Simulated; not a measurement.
# Vibrational spectrum of crystalline BaO

BaO (space group P6₃/mmc, No. 194), with a = 3.703 Å and c = 6.472 Å. The phonons were computed with LDA from force constants that density-functional perturbation theory gave on 3 × 3 × 2 wavevectors (a plane-wave cutoff of 420 eV and 9 × 9 × 4 k-points), at the computed lattice constants. The density of states beside it is slightly smoothed.

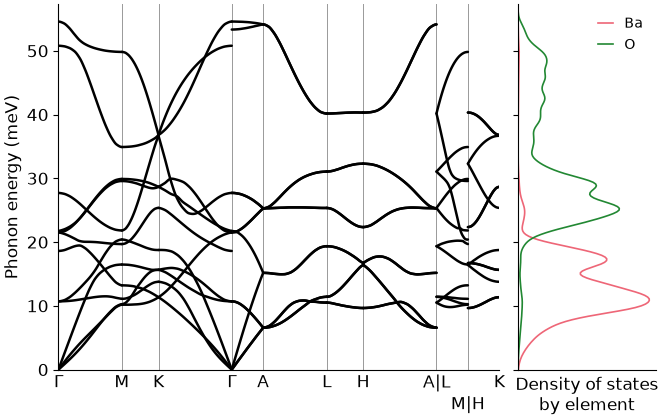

**How many atoms does the primitive cell hold, judging by the number of branches?** Four: there are 12 branches, three for each atom.

**What is the highest frequency on the path, in meV and in cm⁻¹?** 54.6 meV, which is 440 cm⁻¹.

**What do the slopes of the acoustic branches at Γ tell?** Next to Γ, towards M, the slopes of the three acoustic branches are 1.4, 2.0 and 4.2 km/s; these are the speeds of sound in that direction.

**Which of the acoustic branches coincide along a line from Γ?** Along Γ–A, for example, the two lowest branches coincide: they are the transverse acoustic pair, which reaches 6.6 meV at A.

In the lowest 30 % of the frequency range Ba has 96 % of the density of states, in the highest quarter O has 97 %.

BaO normally takes another structure (Fm3̄m).

The run (DFPT phonons, LDA, BaO, 4 atoms, k-mesh 9×9×4, cutoff 420 eV, q-mesh 3×3×2) took 5.9 min on 2 threads of Intel Xeon Platinum 8488C (Sapphire Rapids), shared host.
